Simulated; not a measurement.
## Y2S3 (Pnma):Si_Y, thermodynamic levels from a 60-atom cell

Aim: at which Fermi levels does Si_Y in Y2S3 (Pnma) change its charge? The model is a cell of 60 host atoms with 1 Y taken out and 1 Si put in.

Method: place-levels on PBEsol runs: charge-transition levels and formation energies with image-charge correction and potential alignment at the atomic sites.

**1. The starting structure**

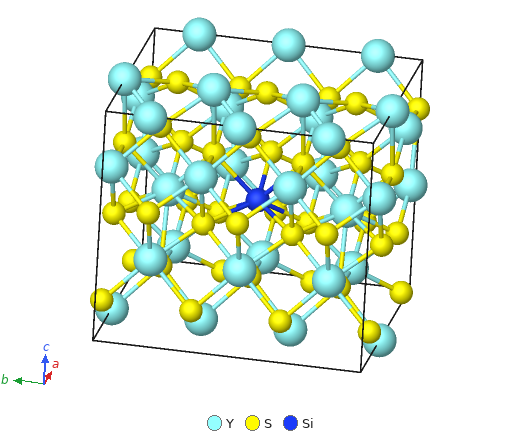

Start, viewed from a free direction; yttrium light teal, sulfur yellow, silicon blue. Some periodic images of atoms are drawn too.

The cell holds 60 atoms: 23 Y, 36 S and 1 Si. Its edges and angles: a = 10.539 Å, b = 11.486 Å, c = 10.284 Å, α = 90.0°, β = 90.0°, γ = 90.0°. It derives from Y2S3 (space group Pnma). Nearest the centre at fractional (0.307, 0.417, 0.503): Si27 at 0.00 Å, S11 at 2.80 Å, S31 at 2.80 Å, S19 at 2.80 Å, S39 at 2.80 Å, S14 at 2.81 Å, S34 at 2.81 Å, S29 at 2.81 Å.

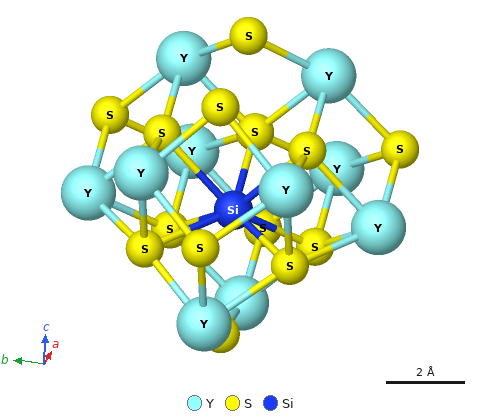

The atoms within 5 Å of the centre.

Structure file:

```xyz
60
Lattice="10.5385 0.0000 0.0000 0.0000 11.4860 0.0000 0.0000 0.0000 10.2840" Properties=species:S:1:pos:R:3 pbc="T T T"
Y     5.1590    0.9572    1.9235
Y    10.4283    0.9572    3.2185
Y     5.3795    2.8715    8.3606
Y     0.1102    2.8715    7.0655
Y     7.3043    2.8715    5.1152
Y     2.0350    2.8715    0.0268
Y     3.2342    0.9572    5.1689
Y     8.5035    0.9572   10.2572
S     5.7479    0.9572    6.4352
S     0.4786    0.9572    8.9909
S     4.7907    2.8715    3.8488
S    10.0600    2.8715    1.2932
S     6.5346    2.8715    0.5723
S     1.2653    2.8715    4.5697
S     4.0039    0.9572    9.7117
S     9.2732    0.9572    5.7144
S     7.6761    0.9572    3.1003
S     2.4068    0.9572    2.0417
S     2.8625    2.8715    7.1837
S     8.1317    2.8715    8.2424
Y     5.1590    4.7858    1.9235
Y    10.4283    4.7858    3.2185
Y     5.3795    6.7002    8.3606
Y     0.1102    6.7002    7.0655
Y     7.3043    6.7002    5.1152
Y     2.0350    6.7002    0.0268
Si    3.2342    4.7858    5.1689
Y     8.5035    4.7858   10.2572
S     5.7479    4.7858    6.4352
S     0.4786    4.7858    8.9909
S     4.7907    6.7002    3.8488
S    10.0600    6.7002    1.2932
S     6.5346    6.7002    0.5723
S     1.2653    6.7002    4.5697
S     4.0039    4.7858    9.7117
S     9.2732    4.7858    5.7144
S     7.6761    4.7858    3.1003
S     2.4068    4.7858    2.0417
S     2.8625    6.7002    7.1837
S     8.1317    6.7002    8.2424
Y     5.1590    8.6145    1.9235
Y    10.4283    8.6145    3.2185
Y     5.3795   10.5289    8.3606
Y     0.1102   10.5289    7.0655
Y     7.3043   10.5289    5.1152
Y     2.0350   10.5289    0.0268
Y     3.2342    8.6145    5.1689
Y     8.5035    8.6145   10.2572
S     5.7479    8.6145    6.4352
S     0.4786    8.6145    8.9909
S     4.7907   10.5289    3.8488
S    10.0600   10.5289    1.2932
S     6.5346   10.5289    0.5723
S     1.2653   10.5289    4.5697
S     4.0039    8.6145    9.7117
S     9.2732    8.6145    5.7144
S     7.6761    8.6145    3.1003
S     2.4068    8.6145    2.0417
S     2.8625   10.5289    7.1837
S     8.1317   10.5289    8.2424
```

Screening for the image-charge correction: ε∞ = (8.76, 8.51, 9.09), ε0 = (17.61, 17.53, 18.94), computed on the host (DFPT, PBEsol).

The cell's shortest repeat is 10.3 Å.

**2. The runs of each charge state**

A transition level is the Fermi level at which two charge states cost the same, so each charge needs its own total energy, at its own relaxed structure.

Random displacements of about 0.08 Å break the site symmetry at the start, so that the relaxation can reach a distorted minimum if there is one. Forces are taken at one point at (¼, ¼, ¼). The cell holds 1 electron fewer than the neutral one, with a uniform background that keeps it neutral on the whole.

One state's input; the others differ in charge, spin, start and seed, and in occupations where the table says so.

File qp1.relax/input.yaml:

```yaml
crystal:
  lattice:
    - [10.5385497, 0.0, 0.0]
    - [0.0, 11.48603221, 0.0]
    - [0.0, 0.0, 10.2840407]
  atoms:
    - { symbol: "Y", position: [0.48953918, 0.08333333, 0.18703628] }
    - { symbol: "Y", position: [0.98953918, 0.08333333, 0.31296372] }
    - { symbol: "Y", position: [0.51046082, 0.25, 0.81296372] }
    - { symbol: "Y", position: [0.01046082, 0.25, 0.68703628] }
    - { symbol: "Y", position: [0.69310529, 0.25, 0.49738964] }
    - { symbol: "Y", position: [0.19310529, 0.25, 0.00261036] }
    - { symbol: "Y", position: [0.30689471, 0.08333333, 0.50261036] }
    - { symbol: "Y", position: [0.80689471, 0.08333333, 0.99738964] }
    - { symbol: S, position: [0.54541285, 0.08333333, 0.62574732] }
    - { symbol: S, position: [0.04541285, 0.08333333, 0.87425268] }
    - { symbol: S, position: [0.45458715, 0.25, 0.37425268] }
    - { symbol: S, position: [0.95458715, 0.25, 0.12574732] }
    - { symbol: S, position: [0.62006841, 0.25, 0.05565344] }
    - { symbol: S, position: [0.12006841, 0.25, 0.44434656] }
    - { symbol: S, position: [0.37993159, 0.08333333, 0.94434656] }
    - { symbol: S, position: [0.87993159, 0.08333333, 0.55565344] }
    - { symbol: S, position: [0.72838165, 0.08333333, 0.30147189] }
    - { symbol: S, position: [0.22838165, 0.08333333, 0.19852811] }
    - { symbol: S, position: [0.27161835, 0.25, 0.69852811] }
    - { symbol: S, position: [0.77161835, 0.25, 0.80147189] }
    - { symbol: "Y", position: [0.48953918, 0.41666667, 0.18703628] }
    - { symbol: "Y", position: [0.98953918, 0.41666667, 0.31296372] }
    - { symbol: "Y", position: [0.51046082, 0.58333333, 0.81296372] }
    - { symbol: "Y", position: [0.01046082, 0.58333333, 0.68703628] }
    - { symbol: "Y", position: [0.69310529, 0.58333333, 0.49738964] }
    - { symbol: "Y", position: [0.19310529, 0.58333333, 0.00261036] }
    - { symbol: Si, position: [0.30689471, 0.41666667, 0.50261036] }
    - { symbol: "Y", position: [0.80689471, 0.41666667, 0.99738964] }
    - { symbol: S, position: [0.54541285, 0.41666667, 0.62574732] }
    - { symbol: S, position: [0.04541285, 0.41666667, 0.87425268] }
    - { symbol: S, position: [0.45458715, 0.58333333, 0.37425268] }
    - { symbol: S, position: [0.95458715, 0.58333333, 0.12574732] }
    - { symbol: S, position: [0.62006841, 0.58333333, 0.05565344] }
    - { symbol: S, position: [0.12006841, 0.58333333, 0.44434656] }
    - { symbol: S, position: [0.37993159, 0.41666667, 0.94434656] }
    - { symbol: S, position: [0.87993159, 0.41666667, 0.55565344] }
    - { symbol: S, position: [0.72838165, 0.41666667, 0.30147189] }
    - { symbol: S, position: [0.22838165, 0.41666667, 0.19852811] }
    - { symbol: S, position: [0.27161835, 0.58333333, 0.69852811] }
    - { symbol: S, position: [0.77161835, 0.58333333, 0.80147189] }
    - { symbol: "Y", position: [0.48953918, 0.75, 0.18703628] }
    - { symbol: "Y", position: [0.98953918, 0.75, 0.31296372] }
    - { symbol: "Y", position: [0.51046082, 0.91666667, 0.81296372] }
    - { symbol: "Y", position: [0.01046082, 0.91666667, 0.68703628] }
    - { symbol: "Y", position: [0.69310529, 0.91666667, 0.49738964] }
    - { symbol: "Y", position: [0.19310529, 0.91666667, 0.00261036] }
    - { symbol: "Y", position: [0.30689471, 0.75, 0.50261036] }
    - { symbol: "Y", position: [0.80689471, 0.75, 0.99738964] }
    - { symbol: S, position: [0.54541285, 0.75, 0.62574732] }
    - { symbol: S, position: [0.04541285, 0.75, 0.87425268] }
    - { symbol: S, position: [0.45458715, 0.91666667, 0.37425268] }
    - { symbol: S, position: [0.95458715, 0.91666667, 0.12574732] }
    - { symbol: S, position: [0.62006841, 0.91666667, 0.05565344] }
    - { symbol: S, position: [0.12006841, 0.91666667, 0.44434656] }
    - { symbol: S, position: [0.37993159, 0.75, 0.94434656] }
    - { symbol: S, position: [0.87993159, 0.75, 0.55565344] }
    - { symbol: S, position: [0.72838165, 0.75, 0.30147189] }
    - { symbol: S, position: [0.22838165, 0.75, 0.19852811] }
    - { symbol: S, position: [0.27161835, 0.91666667, 0.69852811] }
    - { symbol: S, position: [0.77161835, 0.91666667, 0.80147189] }
  host:
    repeats: [1, 3, 1]
    atoms:
      - { symbol: "Y", position: [0.48953918, 0.25, 0.18703628] }
      - { symbol: "Y", position: [0.98953918, 0.25, 0.31296372] }
      # ... 18 more atoms of the perfect host
total_charge: 1
basis:
  ecutwfc: 420
  xc_grid: 2
hamiltonian:
  xc: pbesol
kpoints:
  mp_grid: { grid: [1, 1, 1], shift: [0.25, 0.25, 0.25] }
scf:
  occupations: { method: fixed }
  max_iter: 100
output:
  forces: true
  charged_corrections:
    epsilon: [8.76, 8.51, 9.09]
    static_epsilon: [17.61, 17.53, 18.94]
    defect_position: [0.308155, 0.416667, 0.504586]
relax:
  f_tol: 0.02
  max_steps: 80
  random_displacement: { amplitude: 0.08, seed: 4651 }
checkpoint:
  write: "../qp1.relax.run"
  compress: false
  write_wavefunctions: true
  write_every: 100000
```

The run is started by

```
> dft run input.yaml --threads 4 --pin off --max-ram 6594MiB --backend cpu --events-out ev --progress --plain --runs-dir out
```

The run of this state that the levels use, under PBEsol:

File qp1.point/input.yaml:

```yaml
crystal:
  checkpoint: "../qp1.relax.run"
  host: checkpoint
total_charge: 1
basis:
  ecutwfc: 420
  xc_grid: 2
hamiltonian:
  xc: pbesol
kpoints:
  mp_grid: { grid: [1, 1, 1], shift: [0.25, 0.25, 0.25] }
scf:
  occupations: { method: fixed }
  max_iter: 100
output:
  forces: true
  eigenvalues: true
  charged_corrections:
    epsilon: [8.76, 8.51, 9.09]
    static_epsilon: [17.61, 17.53, 18.94]
    defect_position: [0.308155, 0.416667, 0.504586]
  eigenstates: { localisation: true }
  populations: true
  band_densities: [{ bands: [v1, v1] }, { bands: [c1, c1] }]
  write_density: true
  write_potential: true
  volumetric_format: npy
checkpoint:
  read: "../qp1.relax.run"
  write: "../qp1.point.run"
  compress: false
  write_wavefunctions: false
  write_every: 100000
```

Relaxations under PBEsol at one point at (¼, ¼, ¼); times on 4 threads of AMD EPYC 9R45, shared host:

```
charge  moment (μB)  occupations    outcome  steps  largest displacement against the far atoms (Å)  time
     0            1        fixed  converged      9                                            0.91  87 s
    +1            0        fixed  converged     15                                            1.10  67 s
```

Single points under PBEsol at one point at (¼, ¼, ¼); times on 4 threads of AMD EPYC 9R45, shared host:

```
charge  moment (μB)  occupations    outcome   time
     0            1        fixed  converged   15 s
    +1            0        fixed  converged  5.7 s
```

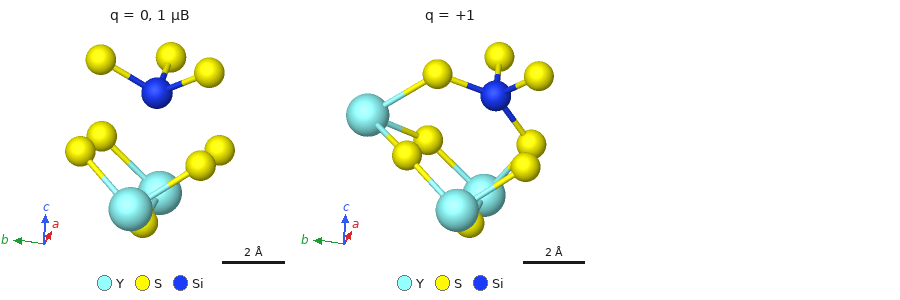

The structures near the centre after relaxation with PBEsol, by charge.

Distances (Å) from Si27 to the nearest atoms after relaxation with PBEsol:

```
charge  moment (μB)      1.      2.      3.      4.      5.      6.
     0            1  S 2.21  S 2.21  S 2.23  S 3.14  S 3.15  S 3.38
    +1            0  S 2.16  S 2.17  S 2.18  S 2.24  S 3.36  S 3.40
```

(Continued in part 2 of 2.)

[Logs are printed without paths, hosts, clocks, repeated set-up lines and the standing remarks that a program may print on its own settings, such as how far it seeks lower states.]

[Hosts, paths, dates, database ids (printed as entryN), source tags and the programs' standing remarks are cut or masked in the printed files.]

[Where a table of states has a column of steps, it counts the stored structures, which are thinned; the runs took as many ionic steps or more.]

[A defect's name tells the site on which it was built; relaxed atoms can leave that site.]

[For some hosts the program warned that the k-mesh of the response run may be too coarse for force constants and the static dielectric constant; such warnings are not shown here.]
